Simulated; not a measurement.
**Li2ZnCl4: a single-point run**

Aim: the field gradients at the nuclei of Li2ZnCl4, from a sound single-point run.

Computed with an electronic-structure code (DFT, PBE, plane-wave PAW, default files, scalar-relativistic, unless a step's input says otherwise).

1 further run of the same task is left out (it didn't finish).

## 1. Starting point

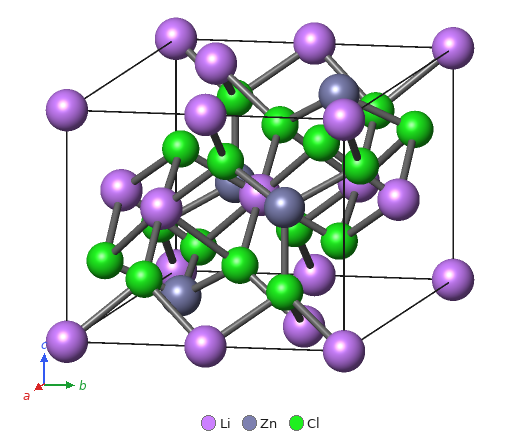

The starting structure, seen slightly off an axis (lithium purple, zinc blue, chlorine green). Atoms on the faces are drawn again on the opposite ones.

Structure file:

```xyz
28
Lattice="12.7760 0.0000 0.0000 0.0000 7.4176 0.0000 0.0000 0.0000 6.1110" Properties=species:S:1:pos:R:3 pbc="T T T"
Li    0.0000    0.0000    0.0000
Li    6.3880    0.0000    3.0555
Li    6.3880    3.7088    3.0555
Li    0.0000    3.7088    0.0000
Li    3.4367    1.8544    6.0254
Li    2.9513    5.5632    2.9699
Li    9.8247    1.8544    3.1411
Li    9.3393    5.5632    0.0856
Zn    1.1524    1.8544    2.5507
Zn    5.2356    5.5632    5.6062
Zn    7.5404    1.8544    0.5048
Zn   11.6236    5.5632    3.5603
Cl    1.1703    1.8544    4.7837
Cl    5.2177    5.5632    1.7282
Cl    7.5583    1.8544    4.3828
Cl   11.6057    5.5632    1.3273
Cl    5.4566    1.8544    1.4807
Cl    0.9314    5.5632    4.5362
Cl   11.8446    1.8544    1.5748
Cl    7.3194    5.5632    4.6303
Cl    2.1361    0.0497    1.5412
Cl    4.2519    7.3679    4.5967
Cl    8.5241    3.6591    1.5143
Cl   10.6399    3.7585    4.5698
Cl   10.6399    7.3679    4.5698
Cl    8.5241    0.0497    1.5143
Cl    4.2519    3.7585    4.5967
Cl    2.1361    3.6591    1.5412
```

## 2. Input and run

input.yaml

```yaml
crystal:
  lattice:
    - [12.776, 0.0, 0.0]
    - [0.0, 7.4176, 0.0]
    - [0.0, 0.0, 6.111]
  atoms:
    - { symbol: Li, position: [0.0, 0.0, 0.0] }
    - { symbol: Li, position: [0.5, 0.0, 0.5] }
    - { symbol: Li, position: [0.5, 0.5, 0.5] }
    - { symbol: Li, position: [0.0, 0.5, 0.0] }
    - { symbol: Li, position: [0.269, 0.25, 0.986] }
    - { symbol: Li, position: [0.231, 0.75, 0.486] }
    - { symbol: Li, position: [0.769, 0.25, 0.514] }
    - { symbol: Li, position: [0.731, 0.75, 0.014] }
    - { symbol: Zn, position: [0.0902, 0.25, 0.4174] }
    - { symbol: Zn, position: [0.4098, 0.75, 0.9174] }
    - { symbol: Zn, position: [0.5902, 0.25, 0.0826] }
    - { symbol: Zn, position: [0.9098, 0.75, 0.5826] }
    - { symbol: Cl, position: [0.0916, 0.25, 0.7828] }
    - { symbol: Cl, position: [0.4084, 0.75, 0.2828] }
    - { symbol: Cl, position: [0.5916, 0.25, 0.7172] }
    - { symbol: Cl, position: [0.9084, 0.75, 0.2172] }
    - { symbol: Cl, position: [0.4271, 0.25, 0.2423] }
    - { symbol: Cl, position: [0.0729, 0.75, 0.7423] }
    - { symbol: Cl, position: [0.9271, 0.25, 0.2577] }
    - { symbol: Cl, position: [0.5729, 0.75, 0.7577] }
    - { symbol: Cl, position: [0.1672, 0.0067, 0.2522] }
    - { symbol: Cl, position: [0.3328, 0.9933, 0.7522] }
    - { symbol: Cl, position: [0.6672, 0.4933, 0.2478] }
    - { symbol: Cl, position: [0.8328, 0.5067, 0.7478] }
    - { symbol: Cl, position: [0.8328, 0.9933, 0.7478] }
    - { symbol: Cl, position: [0.6672, 0.0067, 0.2478] }
    - { symbol: Cl, position: [0.3328, 0.5067, 0.7522] }
    - { symbol: Cl, position: [0.1672, 0.4933, 0.2522] }
kpoints:
  mp_grid: { grid: [3, 4, 5] }
scf:
  occupations: { method: fermi_dirac, width: 0.02 }
  max_iter: 50
hamiltonian:
  xc: pbe
  pseudopotentials: { kind: paw }
output:
  forces: true
  stress: true
  populations: true
  efg:
    quadrupole_moments_barn: { Li: -0.0401, Zn: 0.122, Cl: -0.08112 }
    contact_densities: true
magnetization:
  spin_polarized: true
  initial_magnetization: 7
```

On the command line:

```
$ dft run input.yaml --threads 1 --pin off --max-ram 3072MiB --backend cpu --events-out ev --progress --plain --runs-dir out
```

The program printed:

```text
Warning: RAYON_NUM_THREADS=1 ignored (pool sized by the plan → 1); use --threads N
Engine: dft, aarch64-unknown-linux-gnu
Pseudopotentials: kind: paw
Pseudopotential: Li, paw, valence charge 3, recommended cutoff 420 eV (normal), Li.paw
Pseudopotential: Zn, paw, valence charge 12, recommended cutoff 420 eV (normal), Zn.paw
Pseudopotential: Cl, paw, valence charge 7, recommended cutoff 420 eV (normal), Cl.paw
Functional definition: PBE
  parameter kappa = 0.804
  parameter beta = 0.06672455060314922
  exchange = pbe_x(kappa = kappa, mu = beta*pi^2/3)
  correlation = pbe_c(beta = beta)
Crystal: 28 atoms, lattice volume = 579.123 Å³
Basis set: ecut = 420 eV, 11319 PW (Γ), exchange–correlation on 180×100×90 points (8 copies of the dense FFT grid, shifted against one another)
Bands: 124, of which v1, the nominal top of the filled ones, is band 92 counted from 1 (91 counted from 0)
Symmetry: 8 space group operations
Space group: Pnma (ITA 62), of the structure as read, at distance tolerance 8.3e-5 Å
Magnetic group: BNS 62.441 (UNI 539), of the structure as read, at distance tolerance 8.3e-5 Å
k-points: 18 of 60
Non-local potential: Li, projectors of the file, l = 0: 3, l = 1: 2, l = 2: 1
Non-local potential: Zn, projectors of the file, l = 0: 2, l = 1: 2, l = 2: 3, l = 3: 1
Non-local potential: Cl, projectors of the file, l = 0: 2, l = 1: 2, l = 2: 2
PAW form: soft (Blöchl's): semilocal exchange-correlation on the pseudo side does not see the compensation charge
PAW one-centre angular grid: Li, 110 points (default); XC on 64 Gauss nodes
PAW one-centre angular grid: Zn, 590 points (default); XC on 64 Gauss nodes
PAW one-centre angular grid: Cl, 110 points (default); XC on 64 Gauss nodes
Initial density: superposition of atomic densities (chi_scale 0.1, normalization cell, long waves kept (reshape's long-wave potential 0.13 eV rms))
Starting moments: Σ|m| = 7 μB on 28 of 28 sites
Initial wavefunctions: pseudopotential atomic-orbital guess
Functional: x = pbe(κ = 0.804, μ = 0.2195149727645171), c = pbe(β = 0.06672455060314922)
SCF iter   1: F=—  HF=-32219.004971 eV  |F-HF|=—  |Δ(HF+E_count)|=         —  Δρ=4.97e-2 (↑2.69e-2 ↓4.97e-2)  dr2=3.07e1  dr2_m=1.59e0  M=7.000 μB ∫|m|=7.018 μB  β_m=1.00  ethr=3.10e-3  ⟨swp⟩=9.1  Hψ=23340  notcnv=0  defer=177
preconditioner: auto → Kerker (q_TF=auto, 2.254 Å⁻¹)  [metal: Δε(μ)=0.001 eV  Ē_g=13.657 eV  σ=0.020 eV  W_gap=0.01  n_scr=116 (ndim 8)  ℏωp=20.0 eV  f_vac=0.003  D(μ)=39.23/eV (n_scr^D=404)]
spin=Collinear: Kerker preconditioning applied to the charge; magnetization (m = ρ↑ − ρ↓) channel mixes plain (no charge-response kernel on spin).
SCF iter   2: F=—  HF=-32230.507822 eV  |F-HF|=—  |Δ(HF+E_count)|=         —  Δρ=2.29e-2 (↑2.29e-2 ↓2.25e-2)  dr2=8.18e0  dr2_m=5.98e-1  M=0.000 μB ∫|m|=0.608 μB  β_m=0.30  ethr=3.10e-3  ⟨swp⟩=2.0  Hψ=7858  notcnv=0  defer=891
Mixer restart at iter 2: flushing history
[... 1 line left out ...]
spin=Collinear: Resta preconditioning applied to the charge; magnetization (m = ρ↑ − ρ↓) channel mixes plain (no charge-response kernel on spin).
[... 6 lines left out ...]
spin-set hold released at iteration 7 (site moments contracting): the magnetisation degrees of freedom join the quasi-Newton model from the next iteration; the mixer history was flushed
[... 5 lines left out ...]
SCF iter  13: F=—  HF=-32228.570254 eV  |F-HF|=—  |Δ(HF+E_count)|=   2.19e-6  Δρ=2.22e-6 (↑2.22e-6 ↓2.00e-6)  dr2=1.87e-7  dr2_m=1.29e-9  M=0.000 μB ∫|m|=0.000 μB  β_m=0.92  ethr=9.03e-10  ⟨swp⟩=2.0  Hψ=5818  notcnv=0  defer=1008
SCF iter  14: F=—  HF=-32228.570254 eV  |F-HF|=—  |Δ(HF+E_count)|=   1.57e-7  Δρ=6.38e-7 (↑4.17e-7 ↓6.38e-7)  dr2=4.10e-9  dr2_m=3.64e-10  M=0.000 μB ∫|m|=0.000 μB  β_m=0.96  ethr=5.43e-11  ⟨swp⟩=14.5  Hψ=25247  notcnv=0
SCF iter  15: F=-32228.570254 eV  HF=-32228.570254 eV  |F-HF|=2.40e-10  |Δ(HF+E_count)|=   4.74e-9  Δρ=1.25e-7 (↑1.25e-7 ↓9.93e-8)  dr2=3.10e-10  dr2_m=1.51e-11  M=0.000 μB ∫|m|=0.000 μB  ethr=2.23e-12  ⟨swp⟩=2.3  Hψ=8081  notcnv=0
[... 89 lines left out ...]
  atom  14  Cl V_zz =   +12.091440   η = 0.0842   by run symmetry: allowed   C_q = -23.7170 MHz
            electrostatic potential = -1772.678507 V   contact ρ = 24093.753459 e/Å³   contact ρ_s (e/Å³): all electrons -0.000003, valence -0.000003
  atom  15  Cl V_zz =   +12.091440   η = 0.0842   by run symmetry: allowed   C_q = -23.7170 MHz
            electrostatic potential = -1772.678507 V   contact ρ = 24093.753459 e/Å³   contact ρ_s (e/Å³): all electrons -0.000003, valence -0.000003
  atom  16  Cl V_zz =   +12.091440   η = 0.0842   by run symmetry: allowed   C_q = -23.7170 MHz
            electrostatic potential = -1772.678507 V   contact ρ = 24093.753459 e/Å³   contact ρ_s (e/Å³): all electrons -0.000003, valence -0.000003
  atom  17  Cl V_zz =    +8.766821   η = 0.3796   by run symmetry: allowed   C_q = -17.1959 MHz
            electrostatic potential = -1772.871407 V   contact ρ = 24094.296178 e/Å³   contact ρ_s (e/Å³): all electrons -0.000005, valence -0.000005
  atom  18  Cl V_zz =    +8.766821   η = 0.3796   by run symmetry: allowed   C_q = -17.1959 MHz
            electrostatic potential = -1772.871407 V   contact ρ = 24094.296178 e/Å³   contact ρ_s (e/Å³): all electrons -0.000005, valence -0.000005
  atom  19  Cl V_zz =    +8.766821   η = 0.3796   by run symmetry: allowed   C_q = -17.1959 MHz
            electrostatic potential = -1772.871407 V   contact ρ = 24094.296178 e/Å³   contact ρ_s (e/Å³): all electrons -0.000005, valence -0.000005
  atom  20  Cl V_zz =    +8.766821   η = 0.3796   by run symmetry: allowed   C_q = -17.1959 MHz
            electrostatic potential = -1772.871407 V   contact ρ = 24094.296178 e/Å³   contact ρ_s (e/Å³): all electrons -0.000005, valence -0.000005
  atom  21  Cl V_zz =    +9.513924   η = 0.2434   by run symmetry: allowed   C_q = -18.6613 MHz
            electrostatic potential = -1772.913264 V   contact ρ = 24094.323550 e/Å³   contact ρ_s (e/Å³): all electrons -0.000007, valence -0.000007
  atom  22  Cl V_zz =    +9.513924   η = 0.2434   by run symmetry: allowed   C_q = -18.6613 MHz
            electrostatic potential = -1772.913264 V   contact ρ = 24094.323550 e/Å³   contact ρ_s (e/Å³): all electrons -0.000007, valence -0.000007
  atom  23  Cl V_zz =    +9.513924   η = 0.2434   by run symmetry: allowed   C_q = -18.6613 MHz
            electrostatic potential = -1772.913264 V   contact ρ = 24094.323550 e/Å³   contact ρ_s (e/Å³): all electrons -0.000007, valence -0.000007
  atom  24  Cl V_zz =    +9.513924   η = 0.2434   by run symmetry: allowed   C_q = -18.6613 MHz
            electrostatic potential = -1772.913264 V   contact ρ = 24094.323550 e/Å³   contact ρ_s (e/Å³): all electrons -0.000007, valence -0.000007
  atom  25  Cl V_zz =    +9.513924   η = 0.2434   by run symmetry: allowed   C_q = -18.6613 MHz
            electrostatic potential = -1772.913264 V   contact ρ = 24094.323550 e/Å³   contact ρ_s (e/Å³): all electrons -0.000007, valence -0.000007
  atom  26  Cl V_zz =    +9.513924   η = 0.2434   by run symmetry: allowed   C_q = -18.6613 MHz
            electrostatic potential = -1772.913264 V   contact ρ = 24094.323550 e/Å³   contact ρ_s (e/Å³): all electrons -0.000007, valence -0.000007
  atom  27  Cl V_zz =    +9.513924   η = 0.2434   by run symmetry: allowed   C_q = -18.6613 MHz
            electrostatic potential = -1772.913264 V   contact ρ = 24094.323550 e/Å³   contact ρ_s (e/Å³): all electrons -0.000007, valence -0.000007
  atom  28  Cl V_zz =    +9.513924   η = 0.2434   by run symmetry: allowed   C_q = -18.6613 MHz
            electrostatic potential = -1772.913264 V   contact ρ = 24094.323550 e/Å³   contact ρ_s (e/Å³): all electrons -0.000007, valence -0.000007
--- Band table (eV; the first three rows and the last of 36) ---
[... 4 lines left out ...]
--- Löwdin populations: 28 sites ---
  site symbol       q [e]    m [muB]
     0     Li      2.3361     0.0000
     1     Li      2.3361     0.0000
     2     Li      2.3361     0.0000
     3     Li      2.3361     0.0000
     4     Li      2.3306     0.0000
     5     Li      2.3306     0.0000
     6     Li      2.3306     0.0000
     7     Li      2.3306     0.0000
     8     Zn     10.6339    -0.0000
     9     Zn     10.6339    -0.0000
    10     Zn     10.6339    -0.0000
    11     Zn     10.6339    -0.0000
    12     Cl      7.5901     0.0000
    13     Cl      7.5901     0.0000
    14     Cl      7.5901     0.0000
    15     Cl      7.5901     0.0000
    16     Cl      7.6002    -0.0000
    17     Cl      7.6002    -0.0000
    18     Cl      7.6002    -0.0000
    19     Cl      7.6002    -0.0000
    20     Cl      7.6015    -0.0000
    21     Cl      7.6015    -0.0000
    22     Cl      7.6015    -0.0000
    23     Cl      7.6015    -0.0000
    24     Cl      7.6015    -0.0000
    25     Cl      7.6015    -0.0000
    26     Cl      7.6015    -0.0000
    27     Cl      7.6015    -0.0000
  spilling = 0.006654 (of n_electrons = 184.000000)
```

Run time: 7.3 min. Hardware: 1 thread of Arm Neoverse V1, shared host; peak memory 2.2 GiB.

## 3. Checking the result

The program finished normally, with warnings (seeded moment not kept). Its log warns: «the starting moments were not kept: the SCF closed with an absolute magnetisation of 9.9e-6 μB, where they sum to 7 μB in size (28 sites) ...»

In the input, magnetization.spin_polarized is true; magnetization.initial_magnetization is 7. What could go wrong: unrealistic starting moment. The run ends with a total moment of 0.00 μB. It still converged here, which does not make the setting sound.

Run again and compare: delete magnetization.spin_polarized and magnetization.initial_magnetization (the default then holds).

## 4. A check with that setting changed

Other changes include scf.max_iter, output requests.

input.yaml, as its differences from that of step 2:

```diff
@@ -38,3 +38,2 @@
   occupations: { method: fermi_dirac, width: 0.02 }
-  max_iter: 50
 hamiltonian:
@@ -49,4 +48,5 @@
     contact_densities: true
-magnetization:
-  spin_polarized: true
-  initial_magnetization: 7
+  write_density: true
+  write_potential: true
+  elf: true
+  volumetric_format: npy
```

On the command line:

```
$ dft run input.yaml --threads 1 --pin off --max-ram 3072MiB --backend cpu --events-out ev --progress --plain --runs-dir out
```

The main lines of its log:

```text
[...]
Basis set: ecut = 420 eV, 11319 PW (Γ), exchange–correlation on 180×100×90 points (8 copies of the dense FFT grid, shifted against one another)
[...]
k-points: 18 of 60
[...]
SCF iter   1: F=—  HF=-32228.573702 eV  |F-HF|=—  |Δ(HF+E_count)|=         —  Δρ=6.06e-4  dr2=2.52e-3  ethr=1.77e-3  ⟨swp⟩=7.9  Hψ=10605  notcnv=0  defer=156
preconditioner: auto → Resta (q_TF=auto, 2.254 Å⁻¹)  ε∞=3.6  [insulator: Δε(μ)=4.742 eV  Ē_g=12.468 eV  σ=0.020 eV  W_gap=1.00  n_scr=116 (ndim 8)  ℏωp=20.0 eV  f_vac=0.025  D(μ)=0.00/eV (n_scr^D=0)  ε∞_Penn≈3.6]
SCF iter   2: F=—  HF=-32228.570691 eV  |F-HF|=—  |Δ(HF+E_count)|=   3.01e-3  Δρ=3.03e-4  dr2=4.53e-4  ethr=1.37e-6  ⟨swp⟩=2.2  Hψ=4037  notcnv=0  defer=385
[...]
SCF iter   6: F=—  HF=-32228.570254 eV  |F-HF|=—  |Δ(HF+E_count)|=   1.68e-6  Δρ=4.90e-6  dr2=1.96e-7  ethr=1.91e-9  ⟨swp⟩=2.9  Hψ=3479  notcnv=0  defer=385
SCF iter   7: F=-32228.570254 eV  HF=-32228.570254 eV  |F-HF|=6.61e-9  |Δ(HF+E_count)|=   1.46e-7  Δρ=1.12e-6  dr2=8.69e-9  ethr=5.43e-11  ⟨swp⟩=18.8  Hψ=16733  notcnv=0
[...]
SCF converged after 7 iterations
Free energy (F): -32228.570254 eV
[...]
E sigma→0 (E₀):  -32228.570254 eV
Fermi energy:    3.888647 eV
[...]
  P = ⅓ Tr σ = 0.7882 GPa (7.882 kbar)
[...]
```

Run time: 2.8 min. Hardware: 1 thread of Arm Neoverse V1, shared host; peak memory 1.3 GiB.

Like atoms gathered into sites:

| site | atoms | first shell | V_zz (10²¹ V/m²) | η | C_Q (MHz) |
| --- | --- | --- | --- | --- | --- |
| Li1 | 1, 2, 3, 4 | 6 Cl at 2.56–2.63 Å | 0.021 | 0.88 | -0.020 (⁷Li) |
| Li5 | 5, 6, 7, 8 | 6 Cl at 2.52–2.76 Å | 0.032 | 0.37 | -0.031 (⁷Li) |
| Zn | 9, 10, 11, 12 | 4 Cl at 2.23–2.30 Å | -1.83 | 0.45 | -5.41 (⁶⁷Zn) |
| Cl13 | 13, 14, 15, 16 | 1 Zn at 2.23 Å, 3 Li at 2.56–2.58 Å | 12.09 | 0.08 | -23.7 (³⁵Cl) |
| Cl17 | 17, 18, 19, 20 | 1 Zn at 2.30 Å, 3 Li at 2.56–2.61 Å | 8.77 | 0.38 | -17.2 (³⁵Cl) |
| Cl21 | 21, 22, 23, 24, … | 1 Zn at 2.29 Å, 3 Li at 2.52–2.76 Å | 9.51 | 0.24 | -18.7 (³⁵Cl) |

V_zz is the principal component of the electric field gradient with the largest magnitude, η = (V_xx − V_yy)/V_zz and C_Q = eQV_zz/h. Nuclear quadrupole moments: year-2017 set (Pyykkö).

| run | ending | energy change | pressure (GPa) | gap (eV) | force (eV/Å) | cycles | time |
| --- | --- | --- | --- | --- | --- | --- | --- |
| first try | converged | 0.0 meV/atom | 0.8 | 4.74 | 0.23 | 15 | 7.3 min |
| second try | converged | 0 | 0.8 | 4.74 | 0.23 | 7 | 2.8 min |

## 5. Outcome

| quantity | value |
| --- | --- |
| first try | converged, 15 SCF cycles |
| setting under test | spin_polarized true, initial_magnetization 7 |
| second try | converged, 7 SCF cycles |
| energy (zero set by the potentials) | -32228.5703 eV |
| pressure | 0.79 GPa |
| gap on the mesh | 4.74 eV |
| largest force | 0.225 eV/Å |
| largest V_zz in size | 12.09 × 10²¹ V/m² at Cl13 |

What this shows: Both runs end at the same energy: the doubtful setting did not spoil the result here, but it cost 15 cycles against 7. The largest force in the second run is 0.225 eV/Å, so the atoms are not at their relaxed places.

The gaps are Kohn-Sham values of a semilocal functional, not quasiparticle or optical gaps. Such gaps usually fall short of the measured ones.
